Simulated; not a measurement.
**CH6BSb: one molecule under many settings**

How do the results and run time of CH6BSb respond when the settings are drawn wide?

Program: an electronic-structure code, Gaussian basis. Level of theory: the settings change from run to run. These are calculated values, not measurements.

1 further run of the same task is left out (for a known fault of the program).

### Step 1. The geometry

An earlier PBE0-D4 in a triple-zeta def2 set relaxation fixed the geometry. Sb takes a core potential in def2 sets; no spin-orbit term is included.

SMILES `C[BH][SbH2]`, 9 atoms, charge 0, spin multiplicity 1.

Atoms are counted from 1 here; the program's logs count them from 0.

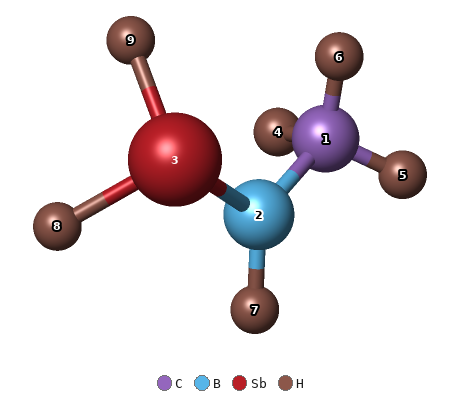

The geometry (carbon purple, boron blue, antimony red, hydrogen brown); atoms are numbered from 1 in the order of the file.

Coordinates:

```xyz
9
charge 0, multiplicity 1
C    -0.69654    0.97665   -0.60046
B     0.38618   -0.13218   -0.54704
Sb    1.41525   -0.76703    1.32369
H    -1.63777    0.44927   -0.82452
H    -0.55166    1.66264   -1.44148
H    -0.85667    1.54529    0.31637
H     0.75272   -0.65349   -1.56216
H     1.25797   -2.43502    1.01916
H     0.01903   -0.69242    2.29923
```

### Step 2. BHLYP/def2-mTZVP

Options: multiplicity 3, D3(BJ) with three-body dispersion, relativity set to scalar, high accuracy.

in.yaml reads:

```yaml
crystal:
  periodic: [false, false, false]
  atoms:
    - {symbol: C, position_ang: [-0.696545, 0.976654, -0.600458]}
    - {symbol: B, position_ang: [0.386180, -0.132177, -0.547035]}
    - {symbol: Sb, position_ang: [1.415246, -0.767032, 1.323686]}
    - {symbol: H, position_ang: [-1.637767, 0.449265, -0.824524]}
    - {symbol: H, position_ang: [-0.551655, 1.662636, -1.441476]}
    - {symbol: H, position_ang: [-0.856675, 1.545286, 0.316368]}
    - {symbol: H, position_ang: [0.752715, -0.653490, -1.562157]}
    - {symbol: H, position_ang: [1.257968, -2.435018, 1.019162]}
    - {symbol: H, position_ang: [0.019032, -0.692423, 2.299233]}
basis:
  gaussian: {orbitals: def2-mTZVP}
magnetization: {spin_polarized: true, initial_magnetization: 2}
hamiltonian: {xc: {name: BHLYP}, dispersion: d3bjatm, pseudopotentials: {relativity: scalar}}
accuracy: high
output: {forces: true}
```

Started as:

```sh
$ dft run in.yaml --threads 2 --pin off --events-out ev --progress --plain --max-ram 4352MiB
```

Standard output, shortened:

```text
Functional definition: BHLYP
  name "BHLYP"
  cite "Becke, J. Chem. Phys. 98, 1372 (1993) doi:10.1063/1.464304"
  cite "Becke, Phys. Rev. A 38, 3098 (1988) doi:10.1103/PhysRevA.38.3098"
  cite "Lee, Yang & Parr, Phys. Rev. B 37, 785 (1988) doi:10.1103/PhysRevB.37.785"
[...]
2061 factors; integrals over basis functions are off by at most 3.6e-9 eV
[...]
mean field -8342.47305244 eV, -306.5802299457 hartree, gradient 6.5e-8 eV, S^2 2.011816; 2 other end points of the search recorded, 0 dependent functions left out
[...]
reference -8342.47308200 eV, -306.5802310321 hartree; 21, 19 occupied and 71, 73 virtual orbitals, 2061 factors
Total energy: -8342.72537420 eV, -306.5895025994 hartree
Relativity: scalar
Atom 0 at    -0.696545     0.976654    -0.600458 Å, force    -0.854511    -0.145690     0.566769 eV/Å
Atom 1 at     0.386180    -0.132177    -0.547035 Å, force    -0.050470     0.649357    -2.188152 eV/Å
Atom 2 at     1.415246    -0.767032     1.323686 Å, force    -0.262304    -0.211540    -0.109816 eV/Å
Atom 3 at    -1.637767     0.449265    -0.824524 Å, force     0.101134     0.385831     0.187267 eV/Å
Atom 4 at    -0.551655     1.662636    -1.441476 Å, force     0.255847    -0.016966     0.354796 eV/Å
Atom 5 at    -0.856675     1.545286     0.316368 Å, force    -0.061857     0.085724    -0.298938 eV/Å
Atom 6 at     0.752715    -0.653490    -1.562157 Å, force     0.527337    -0.470355     0.781918 eV/Å
Atom 7 at     1.257968    -2.435018     1.019162 Å, force     0.271035    -0.245960     0.309452 eV/Å
Atom 8 at     0.019032    -0.692423     2.299233 Å, force     0.073788    -0.030401     0.396704 eV/Å
Dipole moment:     0.286883    -0.085037     0.518408 e Å
```

Run time: 11 s. Hardware: 2 threads of Arm Neoverse V1, shared host; peak memory 0.44 GiB.

Largest force 2.283 eV/Å, dipole 2.88 D, ⟨S²⟩ 2.012.

### Step 3. B3LYP5/def2-TZVPD

Edit in.yaml of step 2 so:

```diff
@@ -13,6 +13,4 @@
 basis:
-  gaussian: {orbitals: def2-mTZVP}
-magnetization: {spin_polarized: true, initial_magnetization: 2}
-hamiltonian: {xc: {name: BHLYP}, dispersion: d3bjatm, pseudopotentials: {relativity: scalar}}
-accuracy: high
+  gaussian: {orbitals: def2-TZVPD}
+hamiltonian: {xc: {name: B3LYP5}}
 output: {forces: true}
```

The command is unchanged.

Standard output, shortened:

```text
Functional definition: B3LYP5
  name "B3LYP5"
  cite "Stephens, Devlin, Chabalowski & Frisch, J. Phys. Chem. 98, 11623 (1994) doi:10.1021/j100096a001"
  cite "Becke, Phys. Rev. A 38, 3098 (1988) doi:10.1103/PhysRevA.38.3098"
  cite "Lee, Yang & Parr, Phys. Rev. B 37, 785 (1988) doi:10.1103/PhysRevB.37.785"
  cite "Vosko, Wilk & Nusair, Can. J. Phys. 58, 1200 (1980) doi:10.1139/p80-159"
[...]
1128 factors; their error is unknown
[...]
mean field -8347.30420882 eV, -306.7577716682 hartree, gradient 2.8e-5 eV, S^2 0.000000; 0 other end points of the search recorded, 0 dependent functions left out
[...]
reference -8347.30449308 eV, -306.7577821144 hartree; 20, 20 occupied and 164, 164 virtual orbitals, 1128 factors
Total energy: -8347.30449308 eV, -306.7577821144 hartree
Atom 0 at    -0.696545     0.976654    -0.600458 Å, force    -0.053003     0.028062    -0.031712 eV/Å
Atom 1 at     0.386180    -0.132177    -0.547035 Å, force     0.007933    -0.045165    -0.219841 eV/Å
Atom 2 at     1.415246    -0.767032     1.323686 Å, force     0.194845     0.020327     0.134483 eV/Å
Atom 3 at    -1.637767     0.449265    -0.824524 Å, force    -0.017953     0.018435    -0.000032 eV/Å
Atom 4 at    -0.551655     1.662636    -1.441476 Å, force    -0.009705     0.019907     0.007145 eV/Å
Atom 5 at    -0.856675     1.545286     0.316368 Å, force    -0.007118     0.010686    -0.017635 eV/Å
Atom 6 at     0.752715    -0.653490    -1.562157 Å, force    -0.032599     0.049542     0.072272 eV/Å
Atom 7 at     1.257968    -2.435018     1.019162 Å, force    -0.006352    -0.100769    -0.010207 eV/Å
Atom 8 at     0.019032    -0.692423     2.299233 Å, force    -0.076047    -0.001024     0.065526 eV/Å
Dipole moment:    -0.121179     0.149067    -0.129902 e Å
```

It took 4.9 s on 2 threads of Arm Neoverse V1, shared host; peak memory 0.39 GiB.

Largest force 0.238 eV/Å, dipole 1.11 D.

### Step 4. RPA/x2c-TZVPPall

This run has multiplicity 3, correlated electrons set to all.

Edit in.yaml of step 3 so:

```diff
@@ -13,4 +13,5 @@
 basis:
-  gaussian: {orbitals: def2-TZVPD}
-hamiltonian: {xc: {name: B3LYP5}}
-output: {forces: true}
+  gaussian: {orbitals: x2c-TZVPPall}
+magnetization: {spin_polarized: true, initial_magnetization: 2}
+hamiltonian: {xc: {name: HF}}
+correlation: {method: rpa, electrons: all}
```

Same command.

Standard output:

```text
Functional definition: HF
  name "HF"
  cite "Fock, Z. Phys. 61, 126 (1930) doi:10.1007/BF01340294"
  parent pbe
  exchange = exact_x
  correlation = 0
1390 factors; integrals over basis functions are off by at most 9.9e-4 eV
mean field evaluation 1: about -178068.2943 eV, gradient 2.5e1 eV
mean field evaluation 2: about -178068.2961 eV, gradient 2.5e1 eV
mean field evaluation 4: about -178072.2702 eV, gradient 3.0e0 eV
mean field evaluation 8: about -178072.4597 eV, gradient 2.4e-1 eV
mean field evaluation 16: about -178071.0789 eV, gradient 6.9e0 eV
mean field -178072.46570731 eV, -6544.0424128910 hartree, gradient 2.0e-6 eV, S^2 2.041556; 2 other end points of the search recorded, 0 dependent functions left out
reference -178072.46570731 eV, -6544.0424128910 hartree; 35, 33 occupied and 171, 173 virtual orbitals, 1390 factors
Total energy: -178098.03261048 eV, -6544.9819792530 hartree
Relativity: scalar
```

Run time: 20 s. Hardware: 2 threads of Arm Neoverse V1, shared host; peak memory 0.63 GiB.

⟨S²⟩ 2.042.

### Step 5. CAM-B3LYP/ANO-RCC-VTZP

Edit in.yaml of step 4 so:

```diff
@@ -13,5 +13,3 @@
 basis:
-  gaussian: {orbitals: x2c-TZVPPall}
-magnetization: {spin_polarized: true, initial_magnetization: 2}
-hamiltonian: {xc: {name: HF}}
-correlation: {method: rpa, electrons: all}
+  gaussian: {orbitals: ANO-RCC-VTZP}
+hamiltonian: {xc: {name: CAM-B3LYP}}
```

Launched as before.

Standard output, shortened:

```text
Functional definition: CAM-B3LYP
  name "CAM-B3LYP"
  cite "Yanai, Tew & Handy, Chem. Phys. Lett. 393, 51 (2004) doi:10.1016/j.cplett.2004.06.011"
  cite "Iikura, Tsuneda, Yanai & Hirao, J. Chem. Phys. 115, 3540 (2001) doi:10.1063/1.1383587"
  cite "Becke, Phys. Rev. A 38, 3098 (1988) doi:10.1103/PhysRevA.38.3098"
  cite "Lee, Yang & Parr, Phys. Rev. B 37, 785 (1988) doi:10.1103/PhysRevB.37.785"
  cite "Vosko, Wilk & Nusair, Can. J. Phys. 58, 1200 (1980) doi:10.1139/p80-159"
[...]
  # Exact exchange under (alpha + beta erf(omega r))/r, Becke's under what is left of 1/r.
[...]
1617 factors; their error is unknown
398 factors; integrals over basis functions are off by at most 1.9e-5 eV
[...]
mean field -178170.54773296 eV, -6547.6468608515 hartree, gradient 2.4e-5 eV, S^2 0.000000; 0 other end points of the search recorded, 0 dependent functions left out
reference -178170.54788700 eV, -6547.6468665122 hartree; 34, 34 occupied and 178, 178 virtual orbitals, 1617 factors
Total energy: -178170.54788700 eV, -6547.6468665122 hartree
Relativity: scalar
```

It took 13 s on 2 threads of Arm Neoverse V1, shared host; peak memory 0.64 GiB.

### Step 6. RPA/def2-SVP

This run has relativity set to scalar, correlated electrons set to all.

Edit in.yaml of step 5 so:

```diff
@@ -13,3 +13,4 @@
 basis:
-  gaussian: {orbitals: ANO-RCC-VTZP}
-hamiltonian: {xc: {name: CAM-B3LYP}}
+  gaussian: {orbitals: def2-SVP}
+hamiltonian: {xc: {name: PBE0}, pseudopotentials: {relativity: scalar}}
+correlation: {method: rpa, electrons: all}
```

Launched as before.

Standard output:

```text
Functional definition: PBE0
  name "PBE0"
  cite "Adamo & Barone, J. Chem. Phys. 110, 6158 (1999) doi:10.1063/1.478522"
  cite "Perdew, Burke & Ernzerhof, Phys. Rev. Lett. 77, 3865 (1996) doi:10.1103/PhysRevLett.77.3865"
  parent pbe
  parameter a = 0.25
  parameter kappa = 0.804
  parameter beta = 0.06672455060314922
  exchange = (1 - a)*pbe_x(kappa = kappa, mu = beta*pi^2/3) + a*exact_x
  correlation = pbe_c(beta = beta)
936 factors; integrals over basis functions are off by at most 1.5e-3 eV
mean field evaluation 1: about -8340.2958 eV, gradient 4.1e1 eV
mean field evaluation 2: about -8340.4499 eV, gradient 4.1e1 eV
mean field evaluation 4: about -8344.7768 eV, gradient 2.9e0 eV
mean field evaluation 8: about -8344.8099 eV, gradient 2.4e-1 eV
mean field evaluation 16: about -8344.8101 eV, gradient 4.8e-5 eV
mean field -8344.81012423 eV, -306.6661157501 hartree, gradient 1.1e-6 eV, S^2 0.000000; 0 other end points of the search recorded, 0 dependent functions left out
reference -8305.57292009 eV, -305.2241750937 hartree; 20, 20 occupied and 64, 64 virtual orbitals, 936 factors
Total energy: -8322.07432779 eV, -305.8305906416 hartree
Relativity: scalar
```

Wall time 2.4 s (2 threads of Arm Neoverse V1, shared host).

(Continued in part 2 of 2.)
